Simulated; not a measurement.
**H₂SO (triplet): one geometry, many settings at distance O1–H3 along a hydrogen transfer = 0.892 Å**

What do other methods and options give for H₂SO (triplet) at this geometry, and how long do they take?

The runs use an electronic-structure code, Gaussian basis; the settings change from run to run.

5 further runs of the same task are left out: 5 that didn't finish.

### 1 What is computed

The geometry derives from fragments relaxed apart (PBE0/def2-TZVP) and kept rigid, so it is no stationary point. A hydrogen atom is moved between rigid fragments.

4 atoms, charge 0, spin multiplicity 3.

Atoms are counted from 1 here; the program's logs count them from 0.

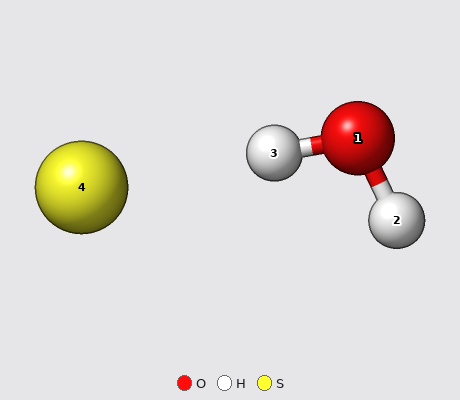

The structure; oxygen red, hydrogen white, sulfur yellow; atoms are numbered from 1 in the order of the file.

### 2 CASSCF(6,4)/STO-3G

Contents of in.yaml:

```yaml
crystal:
  periodic: [false, false, false]
  atoms:
    - {symbol: O, position_ang: [-0.899673, -0.231644, 0.000000]}
    - {symbol: H, position_ang: [-1.148982, 0.694932, 0.000000]}
    - {symbol: H, position_ang: [-0.007673, -0.231644, 0.000000]}
    - {symbol: S, position_ang: [2.056327, -0.231644, 0.000000]}
basis:
  gaussian: {orbitals: STO-3G, fitting: {mean_field: def2-universal-jkfit}}
magnetization: {spin_polarized: false, initial_magnetization: 2}
hamiltonian: {pseudopotentials: {relativity: scalar}}
correlation: {active_space: {window: {electrons: 6, orbitals: 4}}}
output: {forces: true}
```

Started as:

```
dft run in.yaml --threads 1 --pin off --events-out ev --progress --plain --max-ram 2393MiB
```

Log:

```text
Functional definition: HF
  name "HF"
  cite "Fock, Z. Phys. 61, 126 (1930) doi:10.1007/BF01340294"
  parent pbe
  exchange = exact_x
  correlation = 0
241 factors; integrals over basis functions are off by at most 8.7e-3 eV
mean field evaluation 1: about -12759.8633 eV, gradient 1.8e1 eV
mean field evaluation 2: about -12760.9812 eV, gradient 2.0e0 eV
mean field evaluation 4: about -12760.9925 eV, gradient 4.9e-2 eV
mean field evaluation 8: about -12760.5223 eV, gradient 4.6e0 eV
mean field evaluation 16: about -12760.8106 eV, gradient 4.9e-1 eV
mean field evaluation 32: about -12760.9034 eV, gradient 7.4e-1 eV
mean field -12760.99419722 eV, -468.9578870352 hartree, gradient 6.1e-7 eV, S^2 2.000000; 11 other end points of the search recorded, 0 dependent functions left out
reference -12760.99419722 eV, -468.9578870352 hartree; 14, 12 occupied and 2, 4 virtual orbitals, 241 factors
state -12760.99702320 eV, -468.9579908881 hartree
the calculation of the forces begins
Total energy: -12760.99702320 eV, -468.9579908881 hartree
Relativity: scalar
Atom 0 at    -0.899673    -0.231644     0.000000 Å, force    -8.233721    -1.906898    -0.000000 eV/Å
Atom 1 at    -1.148982     0.694932     0.000000 Å, force    -0.040604     1.503473    -0.000000 eV/Å
Atom 2 at    -0.007673    -0.231644     0.000000 Å, force     7.498488     0.414397     0.000000 eV/Å
Atom 3 at     2.056327    -0.231644     0.000000 Å, force     0.775837    -0.010973    -0.000000 eV/Å
Dipole moment:     0.383843     0.264052     0.000000 e Å
```

Run time: 0.39 s. Hardware: 1 thread of Intel Xeon Platinum 8488C, shared host.

From the report: 16 determinants; active occupations 2.00, 2.00, 1.00, 1.00.

### 3 CCSDT(Q)/B on UHF/STO-3G

Contents of in.yaml:

```yaml
crystal:
  periodic: [false, false, false]
  atoms:
    - {symbol: O, position_ang: [-0.899673, -0.231644, 0.000000]}
    - {symbol: H, position_ang: [-1.148982, 0.694932, 0.000000]}
    - {symbol: H, position_ang: [-0.007673, -0.231644, 0.000000]}
    - {symbol: S, position_ang: [2.056327, -0.231644, 0.000000]}
basis:
  gaussian: {orbitals: STO-3G}
magnetization: {spin_polarized: true, initial_magnetization: 2}
hamiltonian: {pseudopotentials: {relativity: none}}
correlation: {method: ccsdt_q_b, electrons: outside_noble_gas, diis_vectors: 2}
accuracy: high
output: {forces: true}
```

Same command.

Log (excerpt; [...] marks lines left out):

```text
Functional definition: HF
  name "HF"
  cite "Fock, Z. Phys. 61, 126 (1930) doi:10.1007/BF01340294"
  parent pbe
[...]
246 factors; integrals over basis functions are off by at most 2.5e-8 eV
[...]
mean field -12737.18539768 eV, -468.0829297903 hartree, gradient 7.2e-9 eV, S^2 2.000660; 12 other end points of the search recorded, 0 dependent functions left out
determinant -12737.18539768 eV, -468.0829297903 hartree, with singles and doubles -12738.39692501 eV, -468.1274525985 hartree
determinant -12737.00235496 eV, -468.0762030947 hartree, with singles and doubles -12738.25080860 eV, -468.1220829194 hartree
determinant -12736.99733969 eV, -468.0760187866 hartree, with singles and doubles -12738.24619696 eV, -468.1219134450 hartree
determinant -12737.18539768 eV, -468.0829297903 hartree, with singles and doubles -12738.39696698 eV, -468.1274541409 hartree
[...]
6 core orbitals not correlated: weight in the atoms' cores, before any rotation towards them, 1.000 or more for the frozen orbitals, at most 0.000 for the correlated occupied ones
reference -12737.18539768 eV, -468.0829297903 hartree; 8, 6 occupied and 2, 4 virtual orbitals, 246 factors
second order -0.88511596 eV of doubles, -0.00000000 eV of singles
cycle   1  -1.10901679 eV  change   -2.2e-1 eV  update   3.1e-2
[...]
cycle  66  -1.21447219 eV  change  -1.7e-11 eV  update   1.6e-9
perturbative correction -0.00026365 eV, -0.0000096888 hartree
[...]
Total energy: -12738.40013351 eV, -468.1275705087 hartree
Atom 0 at    -0.899673    -0.231644     0.000000 Å, force    -9.367927    -3.877688     0.000000 eV/Å
Atom 1 at    -1.148982     0.694932     0.000000 Å, force    -0.259287     3.217960    -0.000000 eV/Å
Atom 2 at    -0.007673    -0.231644     0.000000 Å, force     8.829675     0.672548    -0.000000 eV/Å
Atom 3 at     2.056327    -0.231644     0.000000 Å, force     0.797539    -0.012820     0.000000 eV/Å
Dipole moment:     0.378319     0.247896    -0.000000 e Å
```

It took 6 s on 1 thread of Intel Xeon Platinum 8488C, shared host.

From the report: ⟨S²⟩ of the determinant 2.001 (pure triplet: 2.00); correlation -1.2147 eV; T1 0.005; largest double amplitude 0.05.

### 4 CISDTQ/STO-3G

Contents of in.yaml:

```yaml
crystal:
  periodic: [false, false, false]
  atoms:
    - {symbol: O, position_ang: [-0.899673, -0.231644, 0.000000]}
    - {symbol: H, position_ang: [-1.148982, 0.694932, 0.000000]}
    - {symbol: H, position_ang: [-0.007673, -0.231644, 0.000000]}
    - {symbol: S, position_ang: [2.056327, -0.231644, 0.000000]}
basis:
  gaussian: {orbitals: STO-3G}
magnetization: {spin_polarized: false, initial_magnetization: 2}
correlation: {active_space: {ras: {orbitals: [6, 2, 2], electrons: 14, max_holes: 4, max_particles: 4}, fixed_orbitals: true}}
accuracy: high
scf: {lower_state_search: off}
output: {forces: true}
```

Launched as before.

Log (excerpt; [...] marks lines left out):

```text
Functional definition: HF
  name "HF"
  cite "Fock, Z. Phys. 61, 126 (1930) doi:10.1007/BF01340294"
  parent pbe
[...]
246 factors; integrals over basis functions are off by at most 2.5e-8 eV
[...]
mean field -12737.17638326 eV, -468.0825985165 hartree, gradient 7.7e-9 eV, S^2 2.000000; 0 other end points of the search recorded, 0 dependent functions left out
reference -12737.17638326 eV, -468.0825985165 hartree; 14, 12 occupied and 2, 4 virtual orbitals, 246 factors
state -12738.40022867 eV, -468.1275740058 hartree
[...]
Total energy: -12738.40022867 eV, -468.1275740058 hartree
Atom 0 at    -0.899673    -0.231644     0.000000 Å, force    -9.368561    -3.878618     0.000000 eV/Å
Atom 1 at    -1.148982     0.694932     0.000000 Å, force    -0.259262     3.218667    -0.000000 eV/Å
Atom 2 at    -0.007673    -0.231644     0.000000 Å, force     8.830172     0.672771    -0.000000 eV/Å
Atom 3 at     2.056327    -0.231644     0.000000 Å, force     0.797651    -0.012820    -0.000000 eV/Å
Dipole moment:     0.378317     0.247879    -0.000000 e Å
Checks for a lower state left out: starts, cluster_reference, orbital_swaps, neighbouring_geometries, increment
```

Wall time 0.36 s (1 thread of Intel Xeon Platinum 8488C, shared host).

From the report: 5,768 determinants.

### 5 BCCD/cc-pVDZ

Contents of in.yaml:

```yaml
crystal:
  periodic: [false, false, false]
  atoms:
    - {symbol: O, position_ang: [-0.899673, -0.231644, 0.000000]}
    - {symbol: H, position_ang: [-1.148982, 0.694932, 0.000000]}
    - {symbol: H, position_ang: [-0.007673, -0.231644, 0.000000]}
    - {symbol: S, position_ang: [2.056327, -0.231644, 0.000000]}
basis:
  gaussian: {orbitals: cc-pVDZ}
magnetization: {spin_polarized: false, initial_magnetization: 2}
hamiltonian: {xc: {name: PBE0}}
correlation: {method: bccd, electrons: all}
accuracy: high
```

The command is unchanged.

Log (excerpt; [...] marks lines left out):

```text
Functional definition: PBE0
  name "PBE0"
  cite "Adamo & Barone, J. Chem. Phys. 110, 6158 (1999) doi:10.1063/1.478522"
  cite "Perdew, Burke & Ernzerhof, Phys. Rev. Lett. 77, 3865 (1996) doi:10.1103/PhysRevLett.77.3865"
  parent pbe
[...]
804 factors; integrals over basis functions are off by at most 4.0e-9 eV
[...]
mean field -12906.26343453 eV, -474.2964330394 hartree, gradient 8.9e-8 eV, S^2 2.000000; 4 other end points of the search recorded, 0 dependent functions left out
[...]
reference -12884.55837102 eV, -473.4987866675 hartree; 14, 12 occupied and 28, 30 virtual orbitals, 804 factors
second order -8.25870319 eV of doubles, -0.23986468 eV of singles
cycle   1  -8.87158194 eV  change   -3.7e-1 eV  update   5.4e-2
[...]
cycle  30  -9.08589875 eV  change   4.1e-12 eV  update   1.3e-9
Total energy: -12893.64426977 eV, -473.8326872879 hartree
```

It took 12 s on 1 thread of Intel Xeon Platinum 8488C, shared host.

From the report: correlation -9.0859 eV; largest double amplitude 0.05.

### 6 CASSCF(4,8)/cc-pVDZ

Changes to in.yaml since step 5:

```diff
@@ -10,4 +10,3 @@
 magnetization: {spin_polarized: false, initial_magnetization: 2}
-hamiltonian: {xc: {name: PBE0}}
-correlation: {method: bccd, electrons: all}
-accuracy: high
+correlation: {active_space: {window: {electrons: 4, orbitals: 8}, states: [{multiplicity: 3, weights: [0.5, 0.5, 1]}]}}
+scf: {lower_state_search: off}
```

The command is unchanged.

Log (excerpt; [...] marks lines left out):

```text
Functional definition: HF
  name "HF"
  cite "Fock, Z. Phys. 61, 126 (1930) doi:10.1007/BF01340294"
  parent pbe
[...]
741 factors; integrals over basis functions are off by at most 2.1e-7 eV
[...]
mean field -12884.75851604 eV, -473.5061418614 hartree, gradient 2.1e-6 eV, S^2 2.000000; 0 other end points of the search recorded, 0 dependent functions left out
reference -12884.75851604 eV, -473.5061418614 hartree; 14, 12 occupied and 28, 30 virtual orbitals, 741 factors
state -12885.80596323 eV, -473.5446348357 hartree
state -12885.73428337 eV, -473.5420006494 hartree
state -12885.72697647 eV, -473.5417321259 hartree
Total energy: -12885.74854989 eV, -473.5425249342 hartree
Checks for a lower state left out: stability, starts, cluster_reference, orbital_swaps, neighbouring_geometries, increment
```

Run time: 1.3 s. Hardware: 1 thread of Intel Xeon Platinum 8488C, shared host.

From the report: 784 determinants; active occupations (of the averaged states) 1.48, 1.24, 1.24, 0.01, 0.01, 0.01, 0.01, 0.01.

### 7 BCCD on ROHF/6-31G*

Changes to in.yaml since step 6:

```diff
@@ -8,5 +8,5 @@
 basis:
-  gaussian: {orbitals: cc-pVDZ}
+  gaussian: {orbitals: "6-31G*"}
 magnetization: {spin_polarized: false, initial_magnetization: 2}
-correlation: {active_space: {window: {electrons: 4, orbitals: 8}, states: [{multiplicity: 3, weights: [0.5, 0.5, 1]}]}}
-scf: {lower_state_search: off}
+correlation: {method: bccd, electrons: valence, diis_vectors: 4}
+output: {forces: true}
```

Same command.

Log (excerpt; [...] marks lines left out):

```text
Functional definition: HF
  name "HF"
  cite "Fock, Z. Phys. 61, 126 (1930) doi:10.1007/BF01340294"
  parent pbe
[...]
355 factors; integrals over basis functions are off by at most 6.7e-4 eV
[...]
mean field -12883.72126037 eV, -473.4680234187 hartree, gradient 2.0e-6 eV, S^2 2.000000; 14 other end points of the search recorded, 0 dependent functions left out
[...]
determinant -12883.72126037 eV, -473.4680234187 hartree, with singles and doubles -12891.74128759 eV, -473.7627539828 hartree
determinant -12883.63688068 eV, -473.4649225224 hartree, with singles and doubles -12891.66388114 eV, -473.7599093482 hartree
determinant -12883.62006755 eV, -473.4643046510 hartree, with singles and doubles -12891.64221939 eV, -473.7591132936 hartree
determinant -12883.72126037 eV, -473.4680234187 hartree, with singles and doubles -12891.74118656 eV, -473.7627502700 hartree
[...]
6 core orbitals not correlated: weight in the atoms' cores, before any rotation towards them, 1.000 or more for the frozen orbitals, at most 0.000 for the correlated occupied ones
reference -12883.72126037 eV, -473.4680234187 hartree; 8, 6 occupied and 24, 26 virtual orbitals, 355 factors
second order -7.24758072 eV of doubles, -0.07841135 eV of singles
cycle   1  -8.01818158 eV  change    1.7e-3 eV  update   2.5e-3
[...]
cycle   7  -8.01749299 eV  change   -1.4e-8 eV  update   3.4e-8
[...]
Total energy: -12891.73875336 eV, -473.7626608517 hartree
Atom 0 at    -0.899673    -0.231644     0.000000 Å, force    -5.544361    -0.400489     0.000000 eV/Å
Atom 1 at    -1.148982     0.694932     0.000000 Å, force    -0.180482     0.379069    -0.000000 eV/Å
Atom 2 at    -0.007673    -0.231644     0.000000 Å, force     4.550105     0.065912    -0.000000 eV/Å
Atom 3 at     2.056327    -0.231644     0.000000 Å, force     1.174739    -0.044492     0.000000 eV/Å
Dipole moment:     0.345198     0.348773    -0.000000 e Å
```

It took 5.5 s on 1 thread of Intel Xeon Platinum 8488C, shared host.

From the report: correlation -8.0175 eV; largest double amplitude 0.05.

### 8 NEVPT2(8,7)/cc-pVDZ

Changes to in.yaml since step 7:

```diff
@@ -8,5 +8,5 @@
 basis:
-  gaussian: {orbitals: "6-31G*"}
+  gaussian: {orbitals: cc-pVDZ}
 magnetization: {spin_polarized: false, initial_magnetization: 2}
-correlation: {method: bccd, electrons: valence, diis_vectors: 4}
+correlation: {method: sc_nevpt2, electrons: outside_noble_gas, active_space: {window: {electrons: 8, orbitals: 7}, states: [{multiplicity: 3, weights: [0.5, 1]}], root: 0}}
 output: {forces: true}
```

The command is unchanged.

Log (excerpt; [...] marks lines left out):

```text
Functional definition: HF
  name "HF"
  cite "Fock, Z. Phys. 61, 126 (1930) doi:10.1007/BF01340294"
  parent pbe
[...]
741 factors; integrals over basis functions are off by at most 2.1e-7 eV
[...]
mean field -12884.75851604 eV, -473.5061418614 hartree, gradient 2.1e-6 eV, S^2 2.000000; 12 other end points of the search recorded, 0 dependent functions left out
reference -12884.75851604 eV, -473.5061418614 hartree; 14, 12 occupied and 28, 30 virtual orbitals, 741 factors
state -12886.02399003 eV, -473.5526471729 hartree
state -12885.98215220 eV, -473.5511096608 hartree
state -12886.02399003 eV, -473.5526471729 hartree; corrected -12892.47025510 eV, -473.7895430448 hartree
state -12885.98215220 eV, -473.5511096608 hartree; corrected -12892.41903205 eV, -473.7876606325 hartree
state -12885.96699049 eV, -473.5505524782 hartree
state -12885.89607739 eV, -473.5479464700 hartree
state -12885.96699049 eV, -473.5505524782 hartree; corrected -12892.48316236 eV, -473.7900173778 hartree
state -12885.89607739 eV, -473.5479464700 hartree; corrected -12892.41019468 eV, -473.7873358652 hartree
state -12886.02399003 eV, -473.5526471729 hartree; corrected -12892.47025510 eV, -473.7895430448 hartree
state -12885.98215220 eV, -473.5511096608 hartree; corrected -12892.41903205 eV, -473.7876606325 hartree
[...]
Total energy: -12892.47025510 eV, -473.7895430448 hartree
Atom 0 at    -0.899673    -0.231644     0.000000 Å, force    -5.678005    -0.542600     0.000000 eV/Å
Atom 1 at    -1.148982     0.694932     0.000000 Å, force     0.041541     0.338587    -0.000000 eV/Å
Atom 2 at    -0.007673    -0.231644     0.000000 Å, force     4.524049     0.232635    -0.000000 eV/Å
Atom 3 at     2.056327    -0.231644     0.000000 Å, force     1.112415    -0.028622     0.000000 eV/Å
Dipole moment:     0.322654     0.313198    -0.000000 e Å
```

Run time: 33 s. Hardware: 1 thread of Intel Xeon Platinum 8488C, shared host.

From the report: 600 determinants; active occupations (of the averaged states) 1.98, 1.98, 1.67, 1.33, 1.00, 0.02, 0.02.

### 9 All runs side by side

| level | correlated | functions | energy (eV) | time |
| --- | --- | --- | --- | --- |
| CASSCF(6,4)/STO-3G (relativity set) |  | 16 | -12760.9970 | 0.39 s |
| CCSDT(Q)/B on UHF/STO-3G | outside noble gas | 16 | -12738.4001 | 6 s |
| CISDTQ/STO-3G | outside noble gas | 16 | -12738.4002 | 0.36 s |
| BCCD/cc-pVDZ (on PBE0 orbitals) | all | 42 | -12893.6443 | 12 s |
| CASSCF(4,8)/cc-pVDZ (mean of several states) |  | 42 | -12885.7485 | 1.3 s |
| BCCD on ROHF/6-31G* | valence | 38 | -12891.7388 | 5.5 s |
| NEVPT2(8,7)/cc-pVDZ (lowest root of an average) | outside noble gas | 42 | -12892.4703 | 33 s |

### 10 What came out

| quantity | value |
| --- | --- |
| runs | 7 |
| quickest | CISDTQ/STO-3G, 0.36 s |
| slowest | NEVPT2(8,7)/cc-pVDZ (lowest root of an average), 33 s |

Total energies in different bases, with other cores or another treatment of relativity can't be set against each other. NEVPT2(8,7)/cc-pVDZ (lowest root of an average) took 90 times as long as CISDTQ/STO-3G; the jobs differ in more than the method.
